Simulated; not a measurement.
**H_i (bond centre, by C) in SiC (P6_3mc), charge 0**

Wanted: the geometry of H_i (bond centre, by C) at charge 0 in SiC (P6_3mc), and the states that it brings. We take a cell of 108 host atoms with 1 H put in.

Program: an electronic-structure code. Level of theory: plane-wave PAW DFT, r2SCAN; relaxation and single points of a defect supercell. Results are calculated unless marked as measured.

## 1. The structure

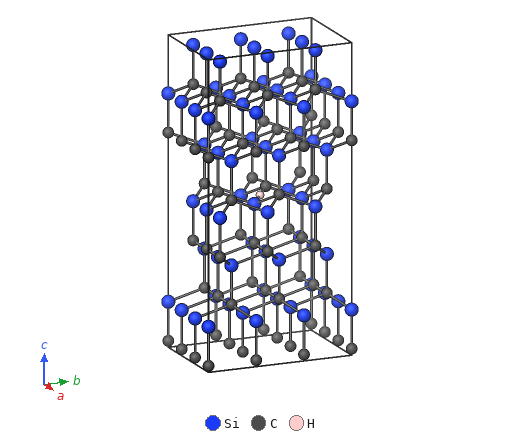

Start, viewed slightly off an axis; silicon blue, carbon dark grey, hydrogen pink. Some periodic images of atoms are drawn too.

The cell holds 109 atoms: 54 Si, 54 C and 1 H. Cell: a = 9.236 Å, b = 9.236 Å, c = 15.108 Å, α = 90.0°, β = 90.0°, γ = 120.0°. It derives from SiC (space group P6_3mc). Nearest the centre at fractional (0.611, 0.389, 0.521): H109 at 0.00 Å, C59 at 0.94 Å, Si89 at 0.94 Å, Si53 at 2.37 Å, Si101 at 2.37 Å, C47 at 2.37 Å, C95 at 2.37 Å, Si51 at 2.38 Å.

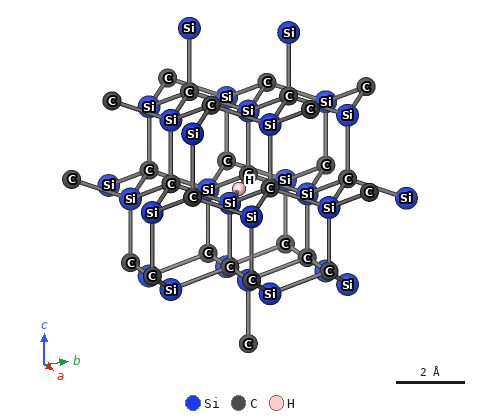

The atoms within 5 Å of the centre.

Screening for the image-charge correction: ε∞ = (7.09, 7.09, 7.35), ε0 = (10.43, 10.43, 10.95), computed on the host (DFPT, PBEsol, on the r2SCAN cell), and a cell off the functional's own equilibrium shifts the ionic part.

The cell's shortest repeat is 9.2 Å.

Spin is on, and the cell's moment is fixed at 1 μB.

## 2. Geometry, r2SCAN

Each atom starts 0.05 Å or so off its site in a random direction: a symmetric start keeps its symmetry, and would miss off-centre moves and Jahn–Teller distortions. Forces are taken at one point at (¼, ¼, ¼). The electron count is odd, so at least one spin is unpaired; this run locks the moment at 1 μB.

Contents of q0_M1.relax/input.yaml:

```yaml
crystal:
  lattice:
    - [9.23599493, 0.0, 0.0]
    - [-4.61799746, 7.99860624, 0.0]
    - [0.0, 0.0, 15.1078644]
  atoms:
    - { symbol: Si, position: [0.11111111, 0.22222222, 0.8329854] }
    - { symbol: Si, position: [0.22222222, 0.11111111, 0.3329854] }
    - { symbol: Si, position: [0.22222222, 0.11111111, 0.66650102] }
[... 1 atom line left out ...]
    - { symbol: Si, position: [0.0, 0.0, 0.49972248] }
[... 5 atom lines left out ...]
    - { symbol: C, position: [0.22222222, 0.11111111, 0.54152848] }
[... 2 atom lines left out ...]
    - { symbol: Si, position: [0.22222222, 0.44444444, 0.3329854] }
    - { symbol: Si, position: [0.22222222, 0.44444444, 0.66650102] }
[... 1 atom line left out ...]
    - { symbol: Si, position: [0.0, 0.33333333, 0.49972248] }
[... 2 atom lines left out ...]
    - { symbol: C, position: [0.0, 0.33333333, 0.37436694] }
[... 2 atom lines left out ...]
    - { symbol: C, position: [0.22222222, 0.44444444, 0.54152848] }
[... 5 atom lines left out ...]
    - { symbol: Si, position: [0.0, 0.66666667, 0.49972248] }
[... 2 atom lines left out ...]
    - { symbol: C, position: [0.0, 0.66666667, 0.37436694] }
[... 2 atom lines left out ...]
    - { symbol: C, position: [0.22222222, 0.77777778, 0.54152848] }
[... 2 atom lines left out ...]
    - { symbol: Si, position: [0.55555556, 0.11111111, 0.3329854] }
    - { symbol: Si, position: [0.55555556, 0.11111111, 0.66650102] }
[... 1 atom line left out ...]
    - { symbol: Si, position: [0.33333333, 0.0, 0.49972248] }
[... 2 atom lines left out ...]
    - { symbol: C, position: [0.33333333, 0.0, 0.37436694] }
    - { symbol: C, position: [0.44444444, 0.22222222, 0.70799668] }
[... 1 atom line left out ...]
    - { symbol: C, position: [0.55555556, 0.11111111, 0.54152848] }
[... 2 atom lines left out ...]
    - { symbol: Si, position: [0.55555556, 0.44444444, 0.3329854] }
    - { symbol: Si, position: [0.55555556, 0.44444444, 0.66650102] }
[... 1 atom line left out ...]
    - { symbol: Si, position: [0.33333333, 0.33333333, 0.49972248] }
[... 2 atom lines left out ...]
    - { symbol: C, position: [0.33333333, 0.33333333, 0.37436694] }
    - { symbol: C, position: [0.44444444, 0.55555556, 0.70799668] }
    - { symbol: C, position: [0.55555556, 0.44444444, 0.20799668] }
    - { symbol: C, position: [0.55555556, 0.44444444, 0.54152848] }
[... 2 atom lines left out ...]
    - { symbol: Si, position: [0.55555556, 0.77777778, 0.3329854] }
    - { symbol: Si, position: [0.55555556, 0.77777778, 0.66650102] }
[... 1 atom line left out ...]
    - { symbol: Si, position: [0.33333333, 0.66666667, 0.49972248] }
[... 5 atom lines left out ...]
    - { symbol: C, position: [0.55555556, 0.77777778, 0.54152848] }
[... 5 atom lines left out ...]
    - { symbol: Si, position: [0.66666667, 0.0, 0.49972248] }
[... 2 atom lines left out ...]
    - { symbol: C, position: [0.66666667, 0.0, 0.37436694] }
    - { symbol: C, position: [0.77777778, 0.22222222, 0.70799668] }
[... 1 atom line left out ...]
    - { symbol: C, position: [0.88888889, 0.11111111, 0.54152848] }
[... 2 atom lines left out ...]
    - { symbol: Si, position: [0.88888889, 0.44444444, 0.3329854] }
    - { symbol: Si, position: [0.88888889, 0.44444444, 0.66650102] }
[... 1 atom line left out ...]
    - { symbol: Si, position: [0.66666667, 0.33333333, 0.49972248] }
[... 2 atom lines left out ...]
    - { symbol: C, position: [0.66666667, 0.33333333, 0.37436694] }
    - { symbol: C, position: [0.77777778, 0.55555556, 0.70799668] }
[... 1 atom line left out ...]
    - { symbol: C, position: [0.88888889, 0.44444444, 0.54152848] }
[... 2 atom lines left out ...]
    - { symbol: Si, position: [0.88888889, 0.77777778, 0.3329854] }
    - { symbol: Si, position: [0.88888889, 0.77777778, 0.66650102] }
[... 1 atom line left out ...]
    - { symbol: Si, position: [0.66666667, 0.66666667, 0.49972248] }
[... 2 atom lines left out ...]
    - { symbol: C, position: [0.66666667, 0.66666667, 0.37436694] }
[... 2 atom lines left out ...]
    - { symbol: C, position: [0.88888889, 0.77777778, 0.54152848] }
[... 1 atom line left out ...]
    - { symbol: H, position: [0.611111, 0.388889, 0.520626] }
  host:
    repeats: [3, 3, 1]
    atoms:
      - { symbol: Si, position: [0.33333333, 0.66666667, 0.8329854] }
      - { symbol: Si, position: [0.66666667, 0.33333333, 0.3329854] }
      # ... 10 more atoms of the perfect host
basis:
  ecutwfc: 500
  xc_grid: 2
hamiltonian:
  xc: r2scan
  pseudopotentials: { kind: paw, paw: { folder: soft_1 } }
kpoints:
  mp_grid: { grid: [1, 1, 1], shift: [0.25, 0.25, 0.25] }
magnetization:
  spin_polarized: true
  initial_magnetization: 1
  spin_locking: { lock_magnetization: hard }
scf:
  occupations: { method: fixed }
  max_iter: 80
output:
  forces: true
  charged_corrections:
    epsilon: [7.09, 7.09, 7.35]
    static_epsilon: [10.43, 10.43, 10.95]
    defect_position: [0.611111, 0.388889, 0.520626]
relax:
  f_tol: 0.02
  max_steps: 80
  random_displacement: { amplitude: 0.05, seed: 5578 }
checkpoint:
  write: "../q0_M1.relax.run"
  compress: false
  write_wavefunctions: true
  write_every: 100000
```

Started as:

```
dft run input.yaml --threads 8 --pin off --max-ram 15073MiB --backend cpu --events-out ev --progress --plain --runs-dir out
```

Numbers of over 12 decimals in the logs are rounded to 6 here.

The log of the run:

```text
[... repeated set-up lines and file paths are left out, and long positions are rounded to six places ...]
Warning: This run holds its total moment fixed (magnetization.spin_locking.lock_magnetization: hard) and mixes its density by anderson or broyden (scf.mixing.algorithm, typed or taken by auto). [...]
Engine: dft, aarch64-unknown-linux-gnu
Pseudopotentials: kind: paw
Pseudopotential: Si, paw, valence charge 4, recommended cutoff 500 eV (meta_gga), soft_1/Si.paw
Pseudopotential: C, paw, valence charge 4, recommended cutoff 500 eV (meta_gga), soft_1/C.paw
Pseudopotential: H, paw, valence charge 1, recommended cutoff 500 eV (meta_gga), soft_1/H.paw
Functional definition: r2SCAN
  parameter k0 = 0.174
  parameter k1 = 0.065
  parameter a1 = 4.9479
  exchange = r2scan_x(k0 = k0, k1 = k1, a1 = a1)
  correlation = r2scan_c
Crystal: 109 atoms, lattice volume = 1116.095 Å³
Basis set: ecut = 500 eV, 28399 PW (Γ), exchange–correlation on 144×144×240 points (8 copies of the dense FFT grid, shifted against one another)
Bands: 326, of which v1, the nominal top of the filled ones, is band 217 counted from 1 (216 counted from 0)
Symmetry: 1 space group operations
k-points: 1
Non-local potential: Si, projectors of the file, l = 0: 2, l = 1: 2, l = 2: 1
Non-local potential: C, projectors of the file, l = 0: 2, l = 1: 2, l = 2: 1
Non-local potential: H, projectors of the file, l = 0: 2, l = 1: 1
PAW form: soft (Blöchl's): semilocal exchange-correlation on the pseudo side does not see the compensation charge
PAW frozen core: Si, regenerated for the run's functional (the file was generated under x = pbe(κ = 0.804, μ = 0.219515), c = pbe(β = 0.066725))
PAW frozen core: C, regenerated for the run's functional (the file was generated under x = pbe(κ = 0.804, μ = 0.219515), c = pbe(β = 0.066725))
PAW one-centre angular grid: Si, 302 points (default); XC on 160 Gauss nodes
PAW one-centre angular grid: C, 302 points (default); XC on 219 of its mesh's 2255 points in the sphere
PAW one-centre angular grid: H, 302 points (default); XC on 160 Gauss nodes
Initial density: superposition of atomic densities (chi_scale 0.1, normalization cell)
Starting moments: Σ|m| = 1 μB on 109 of 109 sites
Initial wavefunctions: pseudopotential atomic-orbital guess
Functional: x = r2scan, c = r2scan; τ floored in thin density (d = 2e-4 eV/Å³)
SCF iter   1: F=—  HF=-48210.682190 eV  |F-HF|=—  |Δ(HF+E_count)|=         —  Δρ=7.26e-2 (↑7.21e-2 ↓7.26e-2)  dr2=2.89e2  dr2_τ=7.54e0  dr2_m=3.31e-3  M=1.000 μB ∫|m|=1.001 μB  β_m=1.20  ethr=3.10e-3  ⟨swp⟩=5.0  Hψ=2220  notcnv=0  defer=210
preconditioner: auto → Resta (q_TF=auto, 2.330 Å⁻¹)  ε∞=3.8  [insulator: Δε(μ)=0.010 eV  Ē_g=13.748 eV  n_scr=244 (ndim 8)  ℏωp=23.1 eV  f_vac=0.000  ε∞_Penn≈3.8]
spin=Collinear: Resta preconditioning applied to the charge; magnetization (m = ρ↑ − ρ↓) channel mixes plain (no charge-response kernel on spin).
SCF iter   2: F=—  HF=-48153.663456 eV  |F-HF|=—  |Δ(HF+E_count)|=    5.70e1  Δρ=4.23e-2 (↑4.22e-2 ↓4.23e-2)  dr2=9.44e1  dr2_τ=4.01e-1  dr2_m=1.36e-3  M=1.000 μB ∫|m|=1.084 μB  β_m=1.20  ethr=3.10e-3  ⟨swp⟩=3.0  Hψ=1116  notcnv=0  defer=213  κ⁻¹=1.0e0(r=1)
SCF iter   3: F=—  HF=-48136.059046 eV  |F-HF|=—  |Δ(HF+E_count)|=    1.76e1  Δρ=1.60e-2 (↑1.60e-2 ↓1.60e-2)  dr2=7.87e0  dr2_τ=3.76e-2  dr2_m=2.25e-3  M=1.000 μB ∫|m|=1.174 μB  β_m=1.20  ethr=3.10e-3  ⟨swp⟩=3.0  Hψ=1005  notcnv=0  defer=211  κ⁻¹=6.1e-2(r=2)
SCF iter   4: F=—  HF=-48136.760267 eV  |F-HF|=—  |Δ(HF+E_count)|=   7.01e-1  Δρ=1.06e-2 (↑1.06e-2 ↓1.05e-2)  dr2=2.86e0  dr2_τ=1.55e-2  dr2_m=6.18e-4  M=1.000 μB ∫|m|=1.161 μB  β_m=1.20  ethr=1.82e-3  ⟨swp⟩=3.0  Hψ=1106  notcnv=0  defer=214  κ⁻¹=3.8e-3(r=3)
SCF iter   5: F=—  HF=-48137.206595 eV  |F-HF|=—  |Δ(HF+E_count)|=   4.46e-1  Δρ=1.50e-3 (↑1.41e-3 ↓1.50e-3)  dr2=1.08e-1  dr2_τ=9.22e-4  dr2_m=1.66e-3  M=1.000 μB ∫|m|=1.235 μB  β_m=1.20  ethr=6.60e-4  ⟨swp⟩=3.0  Hψ=885  notcnv=0  defer=214  κ⁻¹=1.2e-4(r=4)
SCF iter   6: F=—  HF=-48137.217930 eV  |F-HF|=—  |Δ(HF+E_count)|=   1.13e-2  Δρ=7.51e-4 (↑7.36e-4 ↓7.51e-4)  dr2=2.31e-2  dr2_τ=1.78e-4  dr2_m=2.89e-4  M=1.000 μB ∫|m|=1.141 μB  β_m=1.20  ethr=2.50e-5  ⟨swp⟩=4.0  Hψ=887  notcnv=0  defer=215  κ⁻¹=8.1e-5(r=5)
SCF iter   7: F=—  HF=-48137.223148 eV  |F-HF|=—  |Δ(HF+E_count)|=   5.22e-3  Δρ=4.26e-4 (↑4.26e-4 ↓4.17e-4)  dr2=4.95e-3  dr2_τ=3.57e-5  dr2_m=5.75e-5  M=1.000 μB ∫|m|=1.146 μB  β_m=1.20  ethr=5.33e-6  ⟨swp⟩=3.0  Hψ=884  notcnv=0  defer=215  κ⁻¹=1.6e-5(r=6)
SCF iter   8: F=—  HF=-48137.223675 eV  |F-HF|=—  |Δ(HF+E_count)|=   5.27e-4  Δρ=2.79e-4 (↑2.76e-4 ↓2.79e-4)  dr2=1.91e-3  dr2_τ=1.47e-5  dr2_m=8.41e-6  M=1.000 μB ∫|m|=1.154 μB  β_m=1.20  ethr=1.14e-6  ⟨swp⟩=2.0  Hψ=1089  notcnv=0  defer=215  κ⁻¹=5.9e-6(r=7)
SCF iter   9: F=—  HF=-48137.224485 eV  |F-HF|=—  |Δ(HF+E_count)|=   8.10e-4  Δρ=6.32e-5 (↑6.31e-5 ↓6.32e-5)  dr2=1.65e-4  dr2_τ=1.02e-6  dr2_m=2.97e-6  M=1.000 μB ∫|m|=1.154 μB  β_m=1.20  ethr=4.41e-7  ⟨swp⟩=2.0  Hψ=879  notcnv=0  defer=215  κ⁻¹=5.4e-7(r=8)
[...]
relax step   6: F+E_penalty+E_count = -48148.87328605 eV  Δ(F+E_penalty+E_count) = -8.532e-2 eV  max|allowed force component| = 7.049e-1 eV/Å  Δτ_max = 0.2000 Å  (6 SCF iters, dr2 threshold 1.00e-4 eV, accepted)
relax step   7: F+E_penalty+E_count = -48148.91479254 eV  Δ(F+E_penalty+E_count) = -4.151e-2 eV  max|allowed force component| = 1.425e-1 eV/Å  Δτ_max = 0.1139 Å  (6 SCF iters, dr2 threshold 1.00e-4 eV, accepted)
relax step   8: F+E_penalty+E_count = -48148.91719119 eV  Δ(F+E_penalty+E_count) = -2.399e-3 eV  max|allowed force component| = 5.058e-2 eV/Å  Δτ_max = 0.0097 Å  (7 SCF iters, dr2 threshold 1.27e-6 eV, accepted)
relax step   9: F+E_penalty+E_count = -48148.91767558 eV  Δ(F+E_penalty+E_count) = -4.844e-4 eV  max|allowed force component| = 2.571e-2 eV/Å  Δτ_max = 0.0100 Å  (7 SCF iters, accepted)
[...]
relax step  10: F+E_penalty+E_count = -48148.91794055 eV  Δ(F+E_penalty+E_count) = -2.650e-4 eV  max|allowed force component| = 1.534e-2 eV/Å  Δτ_max = 0.0194 Å  (8 SCF iters, accepted)
NSCF: frozen V_eff on 1 k-points
the band table was solved once a step of the walk had ended and its energy, with any forces and stress, was formed, with the checks that follow a solve (3480 applications of the Hamiltonian). They found nothing against the state; [...]
iter 1 solved again at ethr=1.00e-12 eV; its pass at ethr=3.10e-3 eV (dr2=3.69e-9 eV) is discarded
SCF iter   1: F=—  HF=-48148.917941 eV  |F-HF|=—  |Δ(HF+E_count)|=         —  Δρ=3.65e-7 (↑3.21e-7 ↓3.65e-7)  dr2=3.70e-9  dr2_τ=4.14e-11  dr2_m=5.41e-11  M=1.000 μB ∫|m|=1.151 μB  β_m=1.20  ethr=1.00e-12  ⟨swp⟩=2.5  Hψ=2233  notcnv=0
SCF iter   2: F=-48148.917941 eV  HF=-48148.917941 eV  |F-HF|=1.06e-9  |Δ(HF+E_count)|=   1.05e-9  Δρ=2.52e-7 (↑2.52e-7 ↓2.50e-7)  dr2=2.00e-9  dr2_τ=1.94e-11  dr2_m=9.44e-13  M=1.000 μB ∫|m|=1.151 μB  ethr=1.00e-12  ⟨swp⟩=2.0  Hψ=947  notcnv=0
SCF 11 converged in 2 iterations: F = -48148.917941 eV  dr2 = 2.00e-9
NSCF: frozen V_eff on 1 k-points
the band table was solved once a step of the walk had ended and its energy, with any forces and stress, was formed, with the checks that follow a solve (2108 applications of the Hamiltonian). They found nothing against the state; [...]
SCF converged after 2 iterations
Stability not checked: this state was not tested for a lower state beside it, because the mixer in use, unlike msr1, does not test its closes by its own steps (another_mixer; see scf.mixing.algorithm and scf.lower_state_search)
Magnetization: 1.0000 μB (217.0000 up, 216.0000 down)
Absolute magnetization: 1.1558 μB (∫|ρ↑−ρ↓|, with the PAW one-centre terms)
Spin contamination: 0.0057 ħ² per cell (⟨S²⟩ above its minimum at these occupations)
Per-site moments (μB) at R_I (Å): [(0.000190784, 0.775901), (0.000457767, 0.776102), (0.000320177, 0.776865), [... 106 left out ...]
Free energy (F): -48148.917941 eV
Harris-Foulkes:  -48148.917941 eV  (|F-HF|=1.06e-9)
Internal energy: -48148.917941 eV  (E = F + TS)
E sigma→0 (E₀):  -48148.917941 eV
Fermi energy:    11.149531 (↑ 11.149531, ↓ 9.094283) eV
--- Per-component energies (eV) ---
  E_band       = 1366.935594
  E_kinetic    = 7237.125656
  E_local      = -5161.001516  (includes V_loc(G=0)·N_el)
  E_nonlocal   = 2382.706375
  E_hartree    = 1749.782559
  E_xc         = -5491.818014
  E_vxc        = -6382.036725  (∫ρ·V_xc dr)
  E_paw        = -33475.943038  (= ΣΔE_a)
  E_vpaw       = -506.574213  (= ΣTr[D̂ρ^β])
  E_aug_tail   = 0.000705  (compensation charges beyond the density's cutoff)
  E_vtau       = 297.150226  (kinetic-family band-sum trace: ∫τ·v_τ [+ j·A + Jᵃ·Aᵃ] dr)
  E_ewald      = -15384.305491
  E_core_change = -5.465177  (= ΣΔE_core)
  E_smearing   = -0.000000  (= −TS)
  E_closure    = 0.000000  (closes the sum)
  Σ components = -48148.917941   (vs F -48148.917941, Δ=0.00e0)
--- Forces (eV/Å), atoms counted from 1 ---
  atom   1  Si    -0.00052159     0.00121064     0.00104400
  atom   2  Si     0.00284904     0.00136744    -0.00159743
  [... 44 atoms left out ...]
  atom  47  C     -0.00198819    -0.00913926     0.00120024
  [... 2 atoms left out ...]
  atom  50  Si    -0.00495306     0.00244492    -0.00161843
  atom  51  Si     0.00182434    -0.00165814     0.01030524
  [... 1 atom left out ...]
  atom  53  Si    -0.00778725    -0.00763600    -0.00356036
  [... 5 atoms left out ...]
  atom  59  C      0.00478580    -0.00235163    -0.01592637
  [... 29 atoms left out ...]
  atom  89  Si    -0.00864413     0.00799184     0.00056997
  [... 2 atoms left out ...]
  atom  92  C      0.00577254    -0.00267470    -0.00401641
  [... 2 atoms left out ...]
  atom  95  C      0.00640982     0.00686044     0.00185258
  [... 5 atoms left out ...]
  atom 101  Si     0.00533625     0.00621130    -0.00449565
  [... 7 atoms left out ...]
  atom 109  H     -0.00433106     0.00244030     0.00689991
  max |Σ_I F_I| component: 6.26e-2 eV/Å
--- Band table (eV) ---
  k-point 0 ↑: bands = ["-6.4907", "-6.2092", "-6.0155", "-5.9689", [... 318 left out ...] "18.1337", "18.1575", "18.2085", "18.2334"]
  k-point 0 ↓: bands = ["-6.4627", "-6.1859", "-5.9867", "-5.9583", [... 318 left out ...] "18.1452", "18.1739", "18.2219", "18.2430"]
--- Relaxed structure (10 steps of the walk, 10 accepted, 0 SCFs on fresh bases) ---
  F+E_penalty+E_count = -48148.91794055 eV   max|allowed force component| = 1.534e-2 eV/Å
  atoms:
    - { symbol: Si, position: [0.111307, 0.223359, 0.832858] }
    - { symbol: Si, position: [0.222388, 0.112124, 0.332755] }
    [... 44 atoms left out ...]
    - { symbol: C, position: [0.551707, 0.105497, 0.543008] }
    [... 2 atoms left out ...]
    - { symbol: Si, position: [0.555957, 0.445050, 0.333845] }
    - { symbol: Si, position: [0.551619, 0.449452, 0.670556] }
    [... 1 atom left out ...]
    - { symbol: Si, position: [0.327812, 0.334690, 0.500030] }
    [... 5 atoms left out ...]
    - { symbol: C, position: [0.540800, 0.460338, 0.547922] }
    [... 29 atoms left out ...]
    - { symbol: Si, position: [0.705182, 0.295801, 0.485011] }
    [... 2 atoms left out ...]
    - { symbol: C, position: [0.668603, 0.332398, 0.370242] }
    [... 2 atoms left out ...]
    - { symbol: C, position: [0.895458, 0.449347, 0.543021] }
    [... 5 atoms left out ...]
    - { symbol: Si, position: [0.666361, 0.673349, 0.500047] }
    [... 7 atoms left out ...]
    - { symbol: H, position: [0.606944, 0.394865, 0.531322] }
```

The job ended after 6.1 min (8 threads of Arm Neoverse V1, shared host; peak memory 5.4 GiB).

The steps of the relaxation:

```csv
step,energy less that of the first step (eV),largest force component (eV/Å)
1,0.0000,27.3545
2,-7.0632,13.8312
3,-9.9771,7.2315
4,-11.1546,2.8088
5,-11.5634,1.4586
6,-11.6487,0.7049
7,-11.6903,0.1425
8,-11.6926,0.0506
9,-11.6931,0.0257
10,-11.6934,0.0153
```

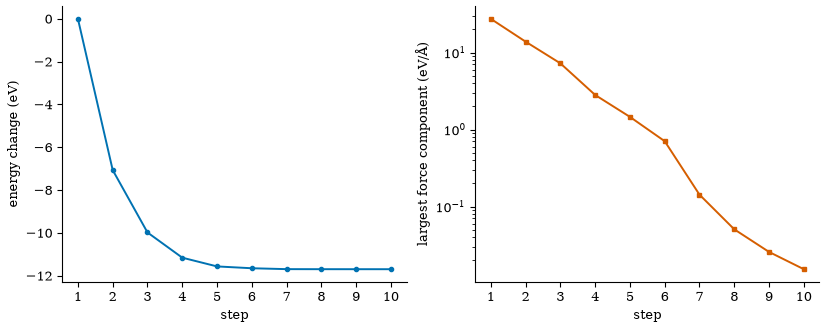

Energy and largest force along the relaxation.

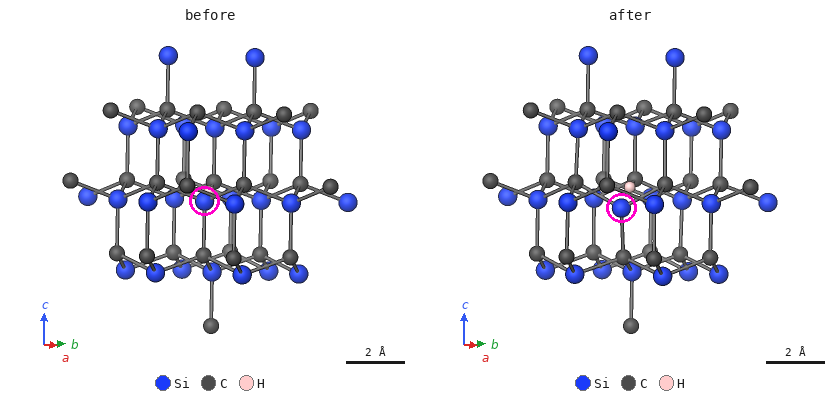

Before and after: the atoms that start within 5 Å of the centre. Si89, which moves most, is ringed if it is among them.

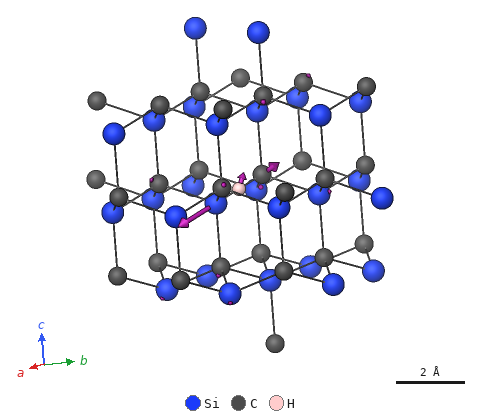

Displacements in the relaxation from the typed sites near the centre, exaggerated, the mean shift taken out; the longest in the cell stands for 0.65 Å.

The atoms that moved most (Å, from the sites as typed, ahead of the random displacement, the mean shift of all atoms taken out):

```csv
atom,dx,dy,dz,length
Si89,0.532,-0.307,-0.220,0.652
C59,-0.207,0.120,0.099,0.259
H109,-0.064,0.041,0.164,0.180
Si51,-0.057,0.033,0.063,0.091
C92,0.025,-0.014,-0.060,0.067
C57,-0.041,0.024,0.040,0.062
C47,-0.007,-0.052,0.025,0.058
C95,0.041,0.032,0.025,0.057
```

The largest force component ends at 0.0153 eV/Å, within the tolerance of 0.02 eV/Å. The energy fell by 11.69 eV, counted from the randomly displaced start.

Neighbours of H109 at the end:

```csv
atom,distance (Å)
C59,1.082
Si89,1.726
Si51,2.280
Si101,2.393
Si53,2.397
C95,2.459
C47,2.464
C92,2.628
```

Among the bonds that opened: Si89–C59 1.89 to 2.80 Å.

[end of part 1 of 2]

[Logs are printed without paths, hosts, clocks, repeated set-up lines and the standing remarks that a program may print on its own settings, such as how far it seeks lower states.]

[Hosts, paths, dates, database ids (printed as entryN), source tags and the programs' standing remarks are cut or masked in the printed files.]

[A defect's name tells the site on which it was built; relaxed atoms can leave that site.]

[For some hosts the program warned that the k-mesh of the response run may be too coarse for force constants and the static dielectric constant; such warnings are not shown here.]
